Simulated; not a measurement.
# Rb2AgBiBr6: normal modes, part 2 of 3

The task, for Rb2AgBiBr6: relax the cell and get the zone-centre phonons.

DFT PBEsol, scalar-relativistic, plane waves, PAW. Earlier steps stand in the parts before.

**3. The relaxation**

input.yaml

```yaml
crystal:
  lattice:
    - [0.0, 5.708025, 5.708025]
    - [5.708025, 0.0, 5.708025]
    - [5.708025, 5.708025, 0.0]
  atoms:
    - { symbol: Rb, position: [0.75, 0.75, 0.75] }
    - { symbol: Rb, position: [0.25, 0.25, 0.25] }
    - { symbol: Ag, position: [0.5, 0.5, 0.5] }
    - { symbol: Bi, position: [0.0, 0.0, 0.0] }
    - { symbol: Br, position: [0.748433, 0.251567, 0.251567] }
    - { symbol: Br, position: [0.251567, 0.251567, 0.748433] }
    - { symbol: Br, position: [0.251567, 0.748433, 0.748433] }
    - { symbol: Br, position: [0.251567, 0.748433, 0.251567] }
    - { symbol: Br, position: [0.748433, 0.251567, 0.748433] }
    - { symbol: Br, position: [0.748433, 0.748433, 0.251567] }
basis:
  ecutwfc: 420
kpoints:
  mp_grid: { grid: [4, 4, 4] }
hamiltonian:
  xc: pbesol
scf:
  occupations: { method: gaussian, width: 0.02 }
output:
  forces: true
  stress: true
  eigenvalues: true
  write_density: true
  write_potential: true
  elf: true
  volumetric_format: npy
relax:
  adjacent_minimum: "off"
  f_tol: 0.005
  max_steps: 80
  cell: { stress_tol: 0.05 }
```

Run with:

```
$ dft run input.yaml --threads 2 --pin off --max-ram 5120MiB --backend cpu --events-out ev --progress --plain --runs-dir out
```

Output:

```text
Warning: RAYON_NUM_THREADS=2 ignored (pool sized by the plan → 2); use --threads N
Engine: dft, aarch64-unknown-linux-gnu
Pseudopotentials: kind: paw
Pseudopotential: Rb, paw, valence charge 9, recommended cutoff 420 eV (normal), Rb.paw
Pseudopotential: Ag, paw, valence charge 19, recommended cutoff 420 eV (normal), Ag.paw
Pseudopotential: Bi, paw, valence charge 15, recommended cutoff 420 eV (normal), Bi.paw
Pseudopotential: Br, paw, valence charge 7, recommended cutoff 420 eV (normal), Br.paw
Functional definition: PBEsol
  exchange = pbesol_x
  correlation = pbesol_c
Crystal: 10 atoms, lattice volume = 371.953 Å³
Basis set: ecut = 420 eV, 7343 PW (Γ), exchange–correlation on 108×108×108 points (8 copies of the dense FFT grid, shifted against one another)
Bands: 57, of which v1, the nominal top of the filled ones, is band 47 counted from 1 (46 counted from 0)
Symmetry: 48 space group operations
Space group: Fm-3m (ITA 225), of the structure as read, at distance tolerance 7.2e-5 Å
k-points: 8 of 64
Non-local potential: Rb, projectors of the file, l = 0: 3, l = 1: 2, l = 2: 2
Non-local potential: Ag, projectors of the file, l = 0: 3, l = 1: 2, l = 2: 2, l = 3: 1
Non-local potential: Bi, projectors of the file, l = 0: 2, l = 1: 2, l = 2: 2, l = 3: 2
Non-local potential: Br, projectors of the file, l = 0: 2, l = 1: 2, l = 2: 2
PAW form: soft (Blöchl's): semilocal exchange-correlation on the pseudo side does not see the compensation charge
PAW frozen core: Rb, regenerated for the run's functional, and the local potential with it (the file was generated under x = pbe(κ = 0.804, μ = 0.2195149727645171), c = pbe(β = 0.06672455060314922))
PAW frozen core: Ag, regenerated for the run's functional, and the local potential with it (the file was generated under x = pbe(κ = 0.804, μ = 0.2195149727645171), c = pbe(β = 0.06672455060314922))
PAW frozen core: Bi, regenerated for the run's functional, and the local potential with it (the file was generated under x = pbe(κ = 0.804, μ = 0.2195149727645171), c = pbe(β = 0.06672455060314922))
PAW frozen core: Br, regenerated for the run's functional, and the local potential with it (the file was generated under x = pbe(κ = 0.804, μ = 0.2195149727645171), c = pbe(β = 0.06672455060314922))
PAW one-centre angular grid: Rb, 110 points (default); XC on 64 Gauss nodes
PAW one-centre angular grid: Ag, 590 points (default); XC on 64 Gauss nodes
PAW one-centre angular grid: Bi, 590 points (default); XC on 64 Gauss nodes
PAW one-centre angular grid: Br, 110 points (default); XC on 64 Gauss nodes
Initial density: superposition of atomic densities (neutral atoms: chi_scale 0, normalization atom), corrected by the library's trained network
Initial wavefunctions: pseudopotential atomic-orbital guess
Functional: x = pbesol(κ = 0.804, μ = 0.12345679012345678), c = pbesol(β = 0.046)
SCF iter   1: F=—  HF=-42627.581847 eV  |F-HF|=—  |Δ(HF+E_count)|=         —  Δρ=2.86e-3  dr2=3.72e-2  ethr=1.77e-3  ⟨swp⟩=11.5  Hψ=2292  notcnv=0
preconditioner: auto → Resta (q_TF=auto, 2.169 Å⁻¹)  ε∞=3.5  [insulator: Δε(μ)=1.142 eV  Ē_g=10.437 eV  σ=0.020 eV  W_gap=1.00  n_scr=58 (ndim 8)  ℏωp=16.3 eV  f_vac=0.083  D(μ)=0.00/eV (n_scr^D=0)  ε∞_Penn≈3.5]
SCF iter   2: F=—  HF=-42627.579679 eV  |F-HF|=—  |Δ(HF+E_count)|=   2.17e-3  Δρ=1.08e-3  dr2=5.65e-3  ethr=3.96e-5  ⟨swp⟩=3.0  Hψ=1060  notcnv=0  defer=43
SCF iter   3: F=—  HF=-42627.579148 eV  |F-HF|=—  |Δ(HF+E_count)|=   5.30e-4  Δρ=5.13e-4  dr2=9.97e-4  ethr=6.01e-6  ⟨swp⟩=2.0  Hψ=604  notcnv=0  defer=43
SCF iter   4: F=—  HF=-42627.579306 eV  |F-HF|=—  |Δ(HF+E_count)|=   1.58e-4  Δρ=1.37e-4  dr2=6.07e-5  ethr=1.06e-6  ⟨swp⟩=2.0  Hψ=617  notcnv=0  defer=43
SCF iter   5: F=—  HF=-42627.579245 eV  |F-HF|=—  |Δ(HF+E_count)|=   6.04e-5  Δρ=3.01e-5  dr2=4.78e-6  ethr=6.46e-8  ⟨swp⟩=2.0  Hψ=758  notcnv=0  defer=43
SCF iter   6: F=—  HF=-42627.579251 eV  |F-HF|=—  |Δ(HF+E_count)|=   5.56e-6  Δρ=8.54e-6  dr2=3.88e-7  ethr=5.08e-9  ⟨swp⟩=2.2  Hψ=684  notcnv=0  defer=43
SCF iter   7: F=-42627.579251 eV  HF=-42627.579251 eV  |F-HF|=5.79e-9  |Δ(HF+E_count)|=   2.92e-7  Δρ=1.65e-6  dr2=2.37e-8  ethr=1.06e-10  ⟨swp⟩=20.5  Hψ=4124  notcnv=0
SCF 1 converged in 7 iterations: F = -42627.579251 eV  dr2 = 2.37e-8
relax step   1: F+E_penalty+E_count = -42627.57925103 eV  Δ(F+E_penalty+E_count) = +0.000e0 eV  max|allowed force component| = 4.856e-2 eV/Å  Δτ_max = 0.0000 Å  P = -1.510 GPa  Ω = 371.953 Å³  (7 SCF iters, dr2 threshold 1.00e-7 eV, accepted)
Crystal: 10 atoms, lattice volume = 356.840 Å³
Basis set: ecut = 420 eV, 6879 PW (Γ), exchange–correlation on 108×108×108 points (8 copies of the dense FFT grid, shifted against one another)
Initial density: handed on by an earlier stage of this run
Initial wavefunctions: those handed on with the density
iter 1 solved again at ethr=7.18e-6 eV; its pass at ethr=3.10e-3 eV (dr2=6.75e-3 eV) is discarded
SCF iter   1: F=—  HF=-42627.689047 eV  |F-HF|=—  |Δ(HF+E_count)|=         —  Δρ=8.15e-4  dr2=6.60e-3  ethr=7.18e-6  ⟨swp⟩=4.8  Hψ=2493  notcnv=0
preconditioner: auto → Resta (q_TF=auto, 2.184 Å⁻¹)  ε∞=3.5  [insulator: Δε(μ)=1.145 eV  Ē_g=10.600 eV  σ=0.020 eV  W_gap=1.00  n_scr=58 (ndim 8)  ℏωp=16.7 eV  f_vac=0.059  D(μ)=0.00/eV (n_scr^D=0)  ε∞_Penn≈3.5]
SCF iter   2: F=—  HF=-42627.687057 eV  |F-HF|=—  |Δ(HF+E_count)|=   1.99e-3  Δρ=4.50e-4  dr2=2.04e-3  ethr=7.02e-6  ⟨swp⟩=2.0  Hψ=778  notcnv=0
SCF iter   3: F=—  HF=-42627.686172 eV  |F-HF|=—  |Δ(HF+E_count)|=   8.86e-4  Δρ=1.97e-4  dr2=3.51e-4  ethr=2.17e-6  ⟨swp⟩=3.6  Hψ=808  notcnv=0
SCF iter   4: F=—  HF=-42627.685950 eV  |F-HF|=—  |Δ(HF+E_count)|=   2.22e-4  Δρ=1.35e-4  dr2=7.11e-5  ethr=3.74e-7  ⟨swp⟩=2.0  Hψ=824  notcnv=0
SCF iter   5: F=—  HF=-42627.685939 eV  |F-HF|=—  |Δ(HF+E_count)|=   1.03e-5  Δρ=4.45e-5  dr2=7.26e-6  ethr=7.56e-8  ⟨swp⟩=2.0  Hψ=832  notcnv=0
SCF iter   6: F=-42627.685941 eV  HF=-42627.685940 eV  |F-HF|=4.15e-7  |Δ(HF+E_count)|=   8.16e-7  Δρ=9.08e-6  dr2=3.01e-7  ethr=1.06e-9  ⟨swp⟩=14.4  Hψ=4315  notcnv=0
SCF 2 converged in 6 iterations: F = -42627.685941 eV  dr2 = 3.01e-7
relax step   2: F+E_penalty+E_count = -42627.68594054 eV  Δ(F+E_penalty+E_count) = -1.067e-1 eV  max|allowed force component| = 1.327e-1 eV/Å  Δτ_max = 0.0053 Å  P = -0.626 GPa  Ω = 356.840 Å³  energy of the carried Pulay correction = +1.247e-3 eV  (6 SCF iters, dr2 threshold 1.00e-6 eV, accepted)
Crystal: 10 atoms, lattice volume = 341.268 Å³
Basis set: ecut = 420 eV, 6615 PW (Γ), exchange–correlation on 108×108×108 points (8 copies of the dense FFT grid, shifted against one another)
iter 1 solved again at ethr=3.86e-5 eV; its pass at ethr=3.10e-3 eV (dr2=3.63e-2 eV) is discarded
SCF iter   1: F=—  HF=-42627.697986 eV  |F-HF|=—  |Δ(HF+E_count)|=         —  Δρ=2.45e-3  dr2=3.87e-2  ethr=3.86e-5  ⟨swp⟩=4.5  Hψ=2657  notcnv=0
preconditioner: auto → Resta (q_TF=auto, 2.201 Å⁻¹)  ε∞=3.5  [insulator: Δε(μ)=0.937 eV  Ē_g=10.702 eV  σ=0.020 eV  W_gap=1.00  n_scr=58 (ndim 8)  ℏωp=17.1 eV  f_vac=0.050  D(μ)=0.00/eV (n_scr^D=0)  ε∞_Penn≈3.5]
SCF iter   2: F=—  HF=-42627.689689 eV  |F-HF|=—  |Δ(HF+E_count)|=   8.30e-3  Δρ=1.06e-3  dr2=3.92e-3  ethr=3.86e-5  ⟨swp⟩=3.6  Hψ=781  notcnv=0
SCF iter   3: F=—  HF=-42627.688571 eV  |F-HF|=—  |Δ(HF+E_count)|=   1.12e-3  Δρ=5.05e-4  dr2=1.52e-3  ethr=4.17e-6  ⟨swp⟩=2.0  Hψ=660  notcnv=0
SCF iter   4: F=—  HF=-42627.687941 eV  |F-HF|=—  |Δ(HF+E_count)|=   6.29e-4  Δρ=1.41e-4  dr2=1.39e-4  ethr=1.62e-6  ⟨swp⟩=3.5  Hψ=802  notcnv=0
SCF iter   5: F=—  HF=-42627.687779 eV  |F-HF|=—  |Δ(HF+E_count)|=   1.62e-4  Δρ=5.57e-5  dr2=1.07e-5  ethr=1.48e-7  ⟨swp⟩=2.1  Hψ=720  notcnv=0
SCF iter   6: F=-42627.687783 eV  HF=-42627.687782 eV  |F-HF|=3.92e-7  |Δ(HF+E_count)|=   3.02e-6  Δρ=1.04e-5  dr2=3.41e-7  ethr=1.06e-9  ⟨swp⟩=13.6  Hψ=4419  notcnv=0
SCF 3 converged in 6 iterations: F = -42627.687783 eV  dr2 = 3.41e-7
relax step   3: F+E_penalty+E_count = -42627.68778257 eV  Δ(F+E_penalty+E_count) = -1.842e-3 eV  max|allowed force component| = 2.884e-1 eV/Å  Δτ_max = 0.0587 Å  P = +0.234 GPa  Ω = 341.268 Å³  energy of the carried Pulay correction = +2.586e-3 eV  (6 SCF iters, dr2 threshold 1.00e-6 eV, accepted)
[... 12 lines left out ...]
relax step   4: F+E_penalty+E_count = -42627.71850164 eV  Δ(F+E_penalty+E_count) = -3.072e-2 eV  max|allowed force component| = 2.320e-2 eV/Å  Δτ_max = 0.0370 Å  P = -0.029 GPa  Ω = 346.737 Å³  energy of the carried Pulay correction = +2.109e-3 eV  (6 SCF iters, dr2 threshold 1.00e-6 eV, accepted)
[... 10 lines left out ...]
relax step   5: F+E_penalty+E_count = -42627.71881588 eV  Δ(F+E_penalty+E_count) = -3.142e-4 eV  max|allowed force component| = 1.449e-3 eV/Å  Δτ_max = 0.0032 Å  P = +0.000 GPa  Ω = 346.112 Å³  energy of the carried Pulay correction = +2.163e-3 eV  (5 SCF iters, dr2 threshold 3.36e-8 eV, accepted)
Initial wavefunctions: pseudopotential atomic-orbital guess (no wavefunctions were taken with the density)
iter 1 solved again at ethr=5.91e-7 eV; its pass at ethr=3.10e-3 eV (dr2=5.56e-4 eV) is discarded
SCF iter   1: F=—  HF=-42627.716500 eV  |F-HF|=—  |Δ(HF+E_count)|=         —  Δρ=6.08e-5  dr2=2.03e-6  ethr=5.91e-7  ⟨swp⟩=5.2  Hψ=3798  notcnv=0
preconditioner: auto → Resta (q_TF=auto, 2.196 Å⁻¹)  ε∞=3.5  [insulator: Δε(μ)=1.078 eV  Ē_g=10.700 eV  σ=0.020 eV  W_gap=1.00  n_scr=58 (ndim 8)  ℏωp=16.9 eV  f_vac=0.055  D(μ)=0.00/eV (n_scr^D=0)  ε∞_Penn≈3.5]
SCF iter   2: F=—  HF=-42627.716422 eV  |F-HF|=—  |Δ(HF+E_count)|=   7.81e-5  Δρ=3.07e-5  dr2=6.30e-7  ethr=2.16e-9  ⟨swp⟩=2.9  Hψ=843  notcnv=0
SCF iter   3: F=—  HF=-42627.716423 eV  |F-HF|=—  |Δ(HF+E_count)|=   9.75e-7  Δρ=9.32e-6  dr2=1.02e-7  ethr=6.70e-10  ⟨swp⟩=2.0  Hψ=665  notcnv=0
SCF iter   4: F=—  HF=-42627.716423 eV  |F-HF|=—  |Δ(HF+E_count)|=   5.10e-8  Δρ=1.05e-6  dr2=2.26e-9  ethr=1.09e-10  ⟨swp⟩=2.0  Hψ=832  notcnv=0
SCF iter   5: F=—  HF=-42627.716423 eV  |F-HF|=—  |Δ(HF+E_count)|=   1.39e-9  Δρ=2.45e-7  dr2=4.27e-10  ethr=2.41e-12  ⟨swp⟩=2.0  Hψ=633  notcnv=0
SCF iter   6: F=-42627.716423 eV  HF=-42627.716423 eV  |F-HF|=2.18e-11  |Δ(HF+E_count)|=  8.73e-11  Δρ=7.84e-8  dr2=6.41e-11  ethr=1.00e-12  ⟨swp⟩=10.2  Hψ=2800  notcnv=0
SCF 6 converged in 6 iterations: F = -42627.716423 eV  dr2 = 6.41e-11
relax step   6: F+E_penalty+E_count = -42627.71642312 eV  Δ(F+E_penalty+E_count) = +2.393e-3 eV  max|allowed force component| = 1.357e-3 eV/Å  Δτ_max = 0.0000 Å  P = +0.003 GPa  Ω = 346.112 Å³  stress off target by 2.81e-3 GPa  SCF on the basis re-selected at this cell (its energy is not comparable with the rows above)  (6 SCF iters)
basis re-selected at this cell: Δ(F+E_penalty+E_count) = +2.393e-3 eV, ΔP = +0.002 GPa vs the last step (what re-selecting the basis moved, of the pressure what is left beyond the Pulay correction that the steps carried, after the strain that the cell walked since its last selection, with what the two solves' SCF thresholds leave and, on support functions, any second-order correction that the steps lacked; it is no measure of the basis error at this ecutwfc). This SCF's stress stands 2.81e-3 GPa from its target on what of the cell is left free (relax.cell.stress_tol is 5.00e-2 GPa) and its largest allowed force component is 1.36e-3 eV/Å (relax.f_tol is 5.00e-3 eV/Å): within both
SCF converged after 6 iterations
Free energy (F): -42627.716423 eV
Harris-Foulkes:  -42627.716423 eV  (|F-HF|=2.18e-11)
Internal energy: -42627.716423 eV  (E = F + TS)
E sigma→0 (E₀):  -42627.716423 eV
Fermi energy:    4.626598 eV
--- Per-component energies (eV) ---
  E_band       = -898.865267
  E_kinetic    = 2014.239452
  E_local      = -8958.820524  (includes V_loc(G=0)·N_el)
  E_nonlocal   = 1422.772025
  E_hartree    = 3372.161557
  E_xc         = -2161.004018
  E_vxc        = -1272.929754  (∫ρ·V_xc dr)
  E_paw        = -32701.994342  (= ΣΔE_a)
  E_vpaw       = -848.449518  (= ΣTr[D̂ρ^β])
  E_aug_tail   = -0.000170  (compensation charges beyond the density's cutoff)
  E_ewald      = -5616.283857
  E_core_change = 1.213455  (= ΣΔE_core)
  E_smearing   = -0.000000  (= −TS)
  E_closure    = 0.000000  (closes the sum)
  Σ components = -42627.716423   (vs F -42627.716423, Δ=0.00e0)
--- Forces (eV/Å), atoms counted from 1 ---
  atom   1  Rb     0.00000000     0.00000000     0.00000000
  atom   2  Rb    -0.00000000    -0.00000000    -0.00000000
  atom   3  Ag    -0.00000000     0.00000000    -0.00000000
  atom   4  Bi     0.00000000    -0.00000000     0.00000000
  atom   5  Br    -0.00135692     0.00000000    -0.00000000
  atom   6  Br     0.00000000     0.00000000    -0.00135692
  atom   7  Br     0.00135692    -0.00000000    -0.00000000
  atom   8  Br     0.00000000    -0.00135692    -0.00000000
  atom   9  Br    -0.00000000     0.00135692    -0.00000000
  atom  10  Br    -0.00000000    -0.00000000     0.00135692
  max |Σ_I F_I| component: 1.51e-17 eV/Å
--- Stress (GPa, compression-positive) ---
        0.002808      -0.000000      -0.000000
       -0.000000       0.002808      -0.000000
       -0.000000      -0.000000       0.002808
  P = ⅓ Tr σ = 0.0028 GPa (0.028 kbar)
--- Band table (eV; the first three rows and the last of 8) ---
  k-point 0: bands = ["-86.3610", "-49.9069", "-49.9069", "-49.9069", "-22.2959", "-22.2949", "-19.0501", "-19.0501", "-19.0076", "-19.0076", "-19.0076", "-10.9222", "-10.2610", "-10.2610", "-10.2610", "-10.0522", "-10.0522", "-6.5313", "-6.3889", "-6.3889", "-6.3889", "-6.3703", "-6.3703", "-6.3703", "-0.4333", "-0.4333", "-0.4333", "-0.0234", "-0.0234", "0.4068", "0.4068", "0.4068", "0.7446", "1.7951", "1.7951", "1.7951", "2.1495", "2.1495", "2.1495", "2.2866", "2.2866", "2.2866", "2.7965", "2.7965", "2.7965", "3.4400", "3.4400", "6.1394", "6.1394", "6.1394", "7.0604", "8.3842", "8.8542", "8.8542", "9.2471", "9.6740", "9.6740"]
  k-point 1: bands = ["-86.3610", "-49.9069", "-49.9069", "-49.9069", "-22.2957", "-22.2950", "-19.0501", "-19.0501", "-19.0076", "-19.0076", "-19.0076", "-10.8645", "-10.3508", "-10.2410", "-10.2410", "-10.0756", "-10.0756", "-6.4642", "-6.3831", "-6.3831", "-6.3733", "-6.3698", "-6.3698", "-6.3584", "-0.8480", "-0.6153", "-0.6153", "0.4053", "0.4053", "0.4392", "0.4807", "0.4807", "1.1011", "1.6747", "1.6747", "1.7438", "2.1361", "2.1361", "2.2341", "2.3241", "2.3241", "2.3514", "2.4812", "2.4812", "2.6901", "2.9973", "2.9973", "5.6531", "6.8916", "6.8916", "7.6036", "8.7108", "9.1877", "9.1877", "9.3503", "9.9201", "9.9621"]
  k-point 2: bands = ["-86.3610", "-49.9069", "-49.9069", "-49.9069", "-22.2954", "-22.2954", "-19.0501", "-19.0501", "-19.0076", "-19.0076", "-19.0076", "-10.7787", "-10.4676", "-10.2129", "-10.2129", "-10.1071", "-10.1071", "-6.4127", "-6.3736", "-6.3736", "-6.3731", "-6.3731", "-6.3580", "-6.3301", "-1.1298", "-0.7093", "-0.7093", "0.4950", "0.5381", "0.5381", "1.0221", "1.0221", "1.0722", "1.6115", "1.6115", "1.6365", "1.6365", "1.9044", "2.1633", "2.1633", "2.4429", "2.4438", "2.4438", "2.4599", "2.5041", "2.7706", "2.7706", "5.1654", "7.6241", "7.6241", "8.5368", "8.6052", "9.7336", "9.7336", "9.8980", "9.9220", "9.9220"]
  k-point 7: bands = ["-86.3610", "-49.9069", "-49.9069", "-49.9069", "-22.2954", "-22.2954", "-19.0502", "-19.0501", "-19.0076", "-19.0076", "-19.0076", "-10.7532", "-10.3949", "-10.2703", "-10.2703", "-10.1336", "-10.0861", "-6.4131", "-6.3677", "-6.3677", "-6.3629", "-6.3628", "-6.3628", "-6.3190", "-0.8756", "-0.2250", "-0.2250", "-0.0729", "0.1764", "0.4853", "0.4853", "0.6192", "1.2375", "1.4420", "1.4420", "1.6391", "1.7938", "1.7938", "1.8803", "2.2418", "2.2418", "2.2702", "2.4020", "2.5178", "2.5178", "2.7640", "3.9821", "6.6142", "6.8637", "6.8637", "9.3277", "9.3277", "9.4713", "9.5883", "9.7301", "10.4300", "10.4300"]
--- Relaxed structure (5 steps of the walk, 5 accepted, 1 SCFs on fresh bases) ---
  F+E_penalty+E_count = -42627.71642312 eV   max|allowed force component| = 1.357e-3 eV/Å   (the final SCF, on the basis selected at the relaxed cell)
  cell:  # Å, volume = 346.1120 Å³
    - [8.27997973405526e-35, 5.572656002558291, 5.572656002558291]
    - [5.572656002558291, 1.1719355657599863e-33, 5.572656002558291]
    - [5.572656002558291, 5.572656002558291, 1.1018742021136714e-33]
  atoms:
    - { symbol: Rb, position: [0.7500000000000001, 0.7500000000000001, 0.7500000000000001] }
    - { symbol: Rb, position: [0.25000000000000006, 0.25000000000000006, 0.25000000000000006] }
    - { symbol: Ag, position: [0.5000000000000001, 0.5000000000000001, 0.5000000000000001] }
    - { symbol: Bi, position: [4.026801924780082e-19, 1.0104993509353725e-18, -1.0104993509353748e-18] }
    - { symbol: Br, position: [0.745790206467762, 0.2542097935322382, 0.25420979353223816] }
    - { symbol: Br, position: [0.2542097935322382, 0.2542097935322382, 0.745790206467762] }
    - { symbol: Br, position: [0.2542097935322384, 0.7457902064677618, 0.7457902064677618] }
    - { symbol: Br, position: [0.2542097935322382, 0.745790206467762, 0.25420979353223816] }
    - { symbol: Br, position: [0.7457902064677618, 0.2542097935322384, 0.7457902064677618] }
    - { symbol: Br, position: [0.7457902064677618, 0.7457902064677618, 0.2542097935322384] }
```

It took 47 s on 2 threads of Arm Neoverse V1, shared host; peak memory 0.75 GiB.

Relaxation path:

```csv
step,energy from step 1 (eV/cell),largest force component (eV/Å),pressure (GPa),volume (Å³)
1,0.0000,0.0486,-1.51,371.95
2,-0.1067,0.1327,-0.63,356.84
3,-0.1085,0.2884,0.23,341.27
4,-0.1393,0.0232,-0.03,346.74
5,-0.1396,0.0014,0.00,346.11
6,-0.1372,0.0014,0.00,346.11
```

Step 1 is the start. Step 6 repeats the geometry before it on a plane-wave basis chosen anew for that cell, so its energy need not be comparable with the rows above.

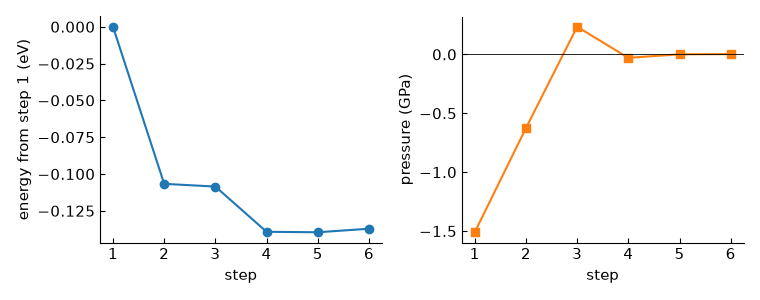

Energy and pressure along the relaxation.

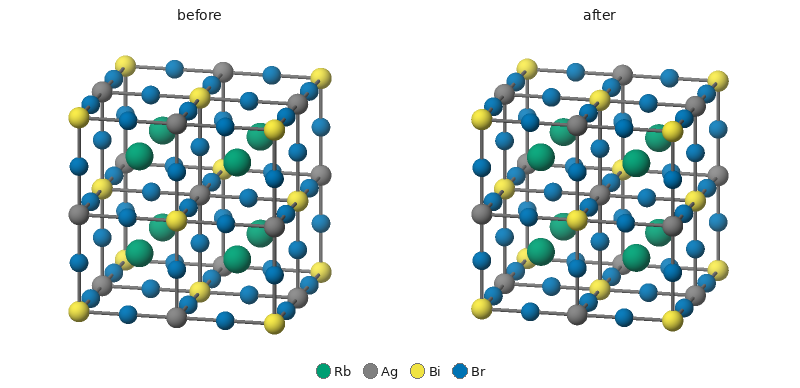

The structure before (left) and after (right) the relaxation, drawn at the same scale.

Lengths and angles in the start's conventional setting:

|  | before | after | change |
| --- | --- | --- | --- |
| a (Å) | 11.416 | 11.145 | -2.4 % |
| b (Å) | 11.416 | 11.145 | -2.4 % |
| c (Å) | 11.416 | 11.145 | -2.4 % |
| volume (Å³/atom) | 37.20 | 34.61 | -6.9 % |
| shortest distance (Å) | 2.836 | 2.739 | -3.4 % |
| space group (0.01 Å) | Fm-3m | Fm-3m | same |

Forces and stress were held to the start's 48 operations: a distortion of lower symmetry was not tested.

Axes a, b and c in the maps are those of this run's conventional cell (a, b, c = 11.145, 11.145, 11.145 Å).

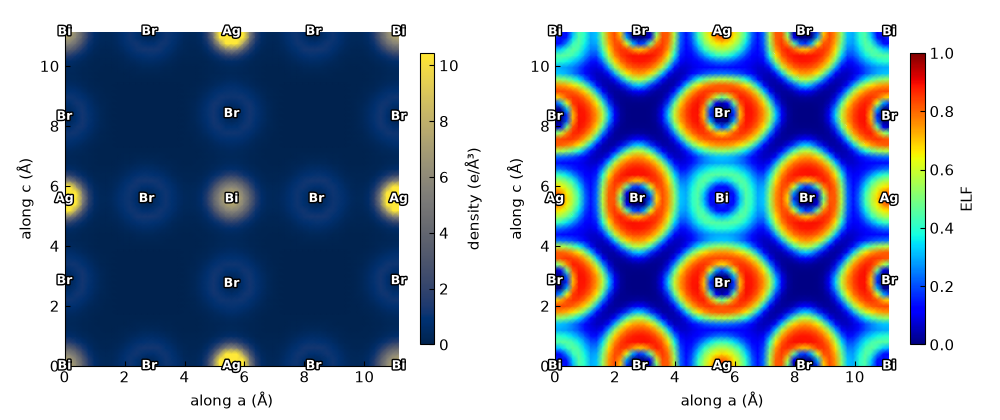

Density (left) and ELF (right) in a lattice plane of the grid's cell (edges 11.15 and 11.15 Å, at 0.000 of the third edge), which holds Ag and Bi and Br. Only atoms in the plane are labelled; the density scale stops at 10.44 e/Å³. Both are smooth fields of the valence electrons: close to the nuclei they are not physical.

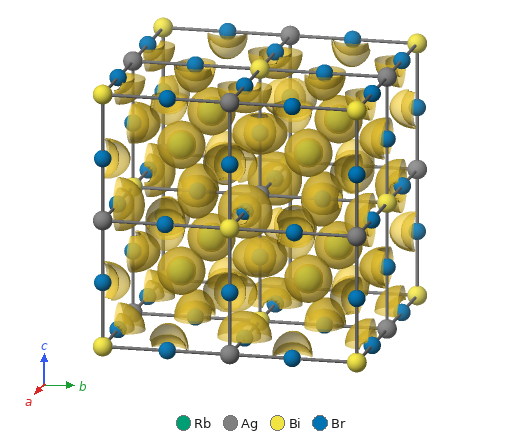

Surface of ELF = 0.84, drawn in one cell.

Maxima of ELF outside the ion cores: 0.90 beside Br, off the lines to its neighbours, 0.8 Å from Br.

[end of part 2 of 3]
